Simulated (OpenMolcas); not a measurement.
Cr³⁺: multiconfigurational calculation

Cr³⁺, among 5 point charges of −1.5 e at 2.06 Å, trigonal bipyramid (D3h), axial distortion 1.26, whose field is part of the energies. Computed at this level: state-averaged SS-CASPT2, IPEA shift 0.25, imaginary shift 0.1 hartree, closed shells 3s 3p correlated, active space 3 electrons in the shell 3d, basis ANO-RCC-VDZP, DKH2 scalar Hamiltonian, spin-orbit coupling by RASSI with atomic mean-field integrals (OpenMolcas).

The program's output (extracts):
```
--- CASPT2 ---
Orbital specifications:
      -----------------------

      Symmetry species                           1
                                                 a
      Frozen orbitals                            5
      Inactive orbitals                          4
      Active orbitals                            5
      Secondary orbitals                        20
      Deleted orbitals                           0
      Number of basis functions                 34
Type of calculation                        SS-CASPT2
      Fock operator                              state-specific
      IPEA shift                                 0.25
      Real shift                                 0.00
      Imaginary shift                            0.10
      The input orbitals will be transformed to quasi-canonical
Reference energy:       -1053.0696525645
      E2 (Non-variational):      -0.2548692810
      Shift correction:          -0.0000786282
      E2 (Variational):          -0.2549479092
      Total energy:           -1053.3246004736
      Residual norm:              0.0000008441
      Reference weight:           0.95957
      Contributions to the CASPT2 correlation energy
      Active & Virtual Only:         -0.0157817787
      One Inactive Excited:          -0.1112582944
      Two Inactive Excited:          -0.1278292078
Reference energy:       -1053.0696525615
      E2 (Non-variational):      -0.2540735399
      Shift correction:          -0.0000770944
      E2 (Variational):          -0.2541506343
      Total energy:           -1053.3238031957
      Residual norm:              0.0000007277
      Reference weight:           0.95990
      Contributions to the CASPT2 correlation energy
      Active & Virtual Only:         -0.0155368241
      One Inactive Excited:          -0.1107318752
      Two Inactive Excited:          -0.1278048405
::    CASPT2 Root  1     Total energy:  -1053.32460047
::    CASPT2 Root  2     Total energy:  -1053.32380320
::    CASPT2 Root  3     Total energy:  -1053.32258736
::    CASPT2 Root  4     Total energy:  -1053.32259026
::    CASPT2 Root  5     Total energy:  -1053.32015520
::    CASPT2 Root  6     Total energy:  -1053.32015523
::    CASPT2 Root  7     Total energy:  -1053.31640027
::    CASPT2 Root  8     Total energy:  -1053.26022386
::    CASPT2 Root  9     Total energy:  -1053.25098895
::    CASPT2 Root 10     Total energy:  -1053.25098909
--- CASPT2 ---
Orbital specifications:
      -----------------------

      Symmetry species                           1
                                                 a
      Frozen orbitals                            5
      Inactive orbitals                          4
      Active orbitals                            5
      Secondary orbitals                        20
      Deleted orbitals                           0
      Number of basis functions                 34
Type of calculation                        SS-CASPT2
      Fock operator                              state-specific
      IPEA shift                                 0.25
      Real shift                                 0.00
      Imaginary shift                            0.10
      The input orbitals will be transformed to quasi-canonical
Reference energy:       -1052.9879087438
      E2 (Non-variational):      -0.2678711817
      Shift correction:          -0.0001097981
      E2 (Variational):          -0.2679809798
      Total energy:           -1053.2558897236
      Residual norm:              0.0000005353
      Reference weight:           0.95470
      Contributions to the CASPT2 correlation energy
      Active & Virtual Only:         -0.0205710831
      One Inactive Excited:          -0.1162400550
      Two Inactive Excited:          -0.1310600437
Reference energy:       -1052.9869902610
      E2 (Non-variational):      -0.2673899745
      Shift correction:          -0.0001038370
      E2 (Variational):          -0.2674938115
      Total energy:           -1053.2544840725
      Residual norm:              0.0000003805
      Reference weight:           0.95501
      Contributions to the CASPT2 correlation energy
      Active & Virtual Only:         -0.0203169999
      One Inactive Excited:          -0.1161591384
      Two Inactive Excited:          -0.1309138362
::    CASPT2 Root  1     Total energy:  -1053.25588972
::    CASPT2 Root  2     Total energy:  -1053.25448407
::    CASPT2 Root  3     Total energy:  -1053.25448462
::    CASPT2 Root  4     Total energy:  -1053.25198833
::    CASPT2 Root  5     Total energy:  -1053.25200914
::    CASPT2 Root  6     Total energy:  -1053.25233346
::    CASPT2 Root  7     Total energy:  -1053.25241051
::    CASPT2 Root  8     Total energy:  -1053.24940893
::    CASPT2 Root  9     Total energy:  -1053.24938689
::    CASPT2 Root 10     Total energy:  -1053.22955477
::    CASPT2 Root 11     Total energy:  -1053.23094231
::    CASPT2 Root 12     Total energy:  -1053.23094017
::    CASPT2 Root 13     Total energy:  -1053.22762146
::    CASPT2 Root 14     Total energy:  -1053.22777306
::    CASPT2 Root 15     Total energy:  -1053.22706809
::    CASPT2 Root 16     Total energy:  -1053.22706869
::    CASPT2 Root 17     Total energy:  -1053.22083793
::    CASPT2 Root 18     Total energy:  -1053.22082579
::    CASPT2 Root 19     Total energy:  -1053.22769409
::    CASPT2 Root 20     Total energy:  -1053.21424582
::    CASPT2 Root 21     Total energy:  -1053.21424709
::    CASPT2 Root 22     Total energy:  -1053.21314065
::    CASPT2 Root 23     Total energy:  -1053.21297033
::    CASPT2 Root 24     Total energy:  -1053.22271641
::    CASPT2 Root 25     Total energy:  -1053.22271857
::    CASPT2 Root 26     Total energy:  -1053.22390789
::    CASPT2 Root 27     Total energy:  -1053.22391372
::    CASPT2 Root 28     Total energy:  -1053.22126598
::    CASPT2 Root 29     Total energy:  -1053.16063256
::    CASPT2 Root 30     Total energy:  -1053.16055820
```

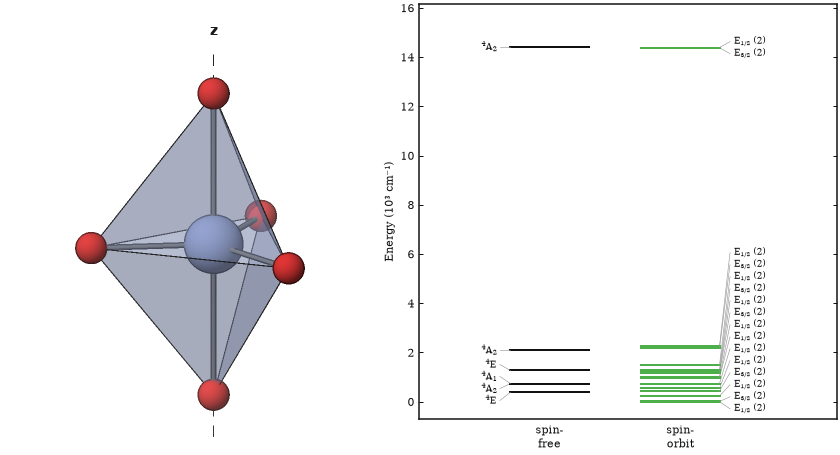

*Cr³⁺ (3d³) among 5 point charges of −1.5 e at 2.06 Å, arranged as: trigonal bipyramid (D3h), axial distortion 1.26, with its levels. Labels give the representation in O, Td, D4 or D3 as the site allows (double group for half-integer spin) where it could be assigned and, in brackets, the degeneracy; spin-free states, where drawn, share the zero of the spin-orbit levels.*

The ground level is E₁/₂, a Kramers doublet, 100 % from states of spin multiplicity 4. Its principal g values are 0.12, 0.12 and 1.89, easy-axis. The next level lies at 8.2 cm⁻¹ (E₃/₂). The lowest spin-free state is ⁴E, from the free-ion F term; of the same spin there follow at 354 cm⁻¹ (⁴A₂), 354 cm⁻¹ (⁴A₁) and 888 cm⁻¹ (⁴E) above it.

Input file:
```
&GATEWAY
Coord
1

Cr 0.0 0.0 0.0
Basis=ANO-RCC-VDZP
Group=NoSym
NoMove
AngMom=0.0 0.0 0.0
AMFI
XField
5 Angstrom 0
2.060000 0.000000 0.000000 -1.500000
-1.030000 1.784012 0.000000 -1.500000
-1.030000 -1.784012 0.000000 -1.500000
0.000000 0.000000 2.595600 -1.500000
0.000000 0.000000 -2.595600 -1.500000
&SEWARD
&RASSCF
FileOrb=start.orb
Symmetry=1
Spin=4
nActEl=3 0 0
Inactive=9
Ras2=5
CIRoot=10 10 1
SDav=10
CIMx=300
Iter=120 100
PrWF=0.3
OrbListing=Nothing
MaxOrb=0
>>> COPY $Project.JobIph JOB001
&RASSCF
FileOrb=start.orb
Symmetry=1
Spin=2
nActEl=3 0 0
Inactive=9
Ras2=5
CIRoot=40 40 1
SDav=40
CIMx=300
Iter=120 100
PrWF=0.3
OrbListing=Nothing
MaxOrb=0
>>> COPY $Project.JobIph JOB002
&RASSI
NrOfJobIphs=2 10 40
1 2 3 4 5 6 7 8 9 10
1 2 3 4 5 6 7 8 9 10 11 12 13 14 15 16 17 18 19 20 21 22 23 24 25 26 27
28 29 30 31 32 33 34 35 36 37 38 39 40
IphNames
JOB001
JOB002
EJob
SpinOrbit
DIPRint=1.0
SOCoupling=1000.0
Subsets=2
Property=9
'ANGMOM' 1 'ANGMOM' 2 'ANGMOM' 3 'MLTPL  1' 1 'MLTPL  1' 2 'MLTPL  1' 3
'AMFI' 1 'AMFI' 2 'AMFI' 3
SOProperty=3
'ANGMOM' 1 'ANGMOM' 2 'ANGMOM' 3
>>> COPY JOB001 $Project.JobIph
&CASPT2
Multistate=10 1 2 3 4 5 6 7 8 9 10
NoMult
Frozen=5
IPEA=0.25
Imaginary=0.1
MaxIter=60
WThr=0.0 0.3 0.05
PrWF=0.5
NoMix
>>> COPY JOB002 $Project.JobIph
&CASPT2
Multistate=40 1 2 3 4 5 6 7 8 9 10 11 12 13 14 15 16 17 18 19 20 21 22
23 24 25 26 27 28 29 30 31 32 33 34 35 36 37 38 39 40
NoMult
Frozen=5
IPEA=0.25
Imaginary=0.1
MaxIter=60
WThr=0.0 0.3 0.05
PrWF=0.5
NoMix
```

The file start.orb holds starting orbitals from an earlier step. A driver script formed the levels outside the program, from RASSI's spin-orbit matrix and the CASPT2 energies (for multi-state variants, the effective Hamiltonian), averaged over the components of each term or state. The log and the time are those of the CASPT2 step.

Run as:
```bash
OMP_NUM_THREADS=1 MOLCAS_MEM=1689 MOLCAS_PROJECT=a pymolcas a.inp > a.log  # once for each step of the input, in one work folder
```

Key numbers:

- outcome: converged
- energy of the lowest spin-free term: −1053.32420 hartree
- energy of the lowest spin-orbit level: −1053.32593 hartree
- CASPT2 correlation energy: −0.2545 hartree
- largest spread among components of a term: 175.0 cm⁻¹
- lowest reference weight: 0.949
- hardware: 1 CPU thread, shared host
- wall time: 9.5 s

Notes:

The components of ⁴E, which symmetry makes degenerate, are split by 175 cm⁻¹ in CASPT2. This is an artefact; the levels of such states rest on averages and are uncertain by about as much. Caveats: point charges lack covalency, field too small at true ligand charges.
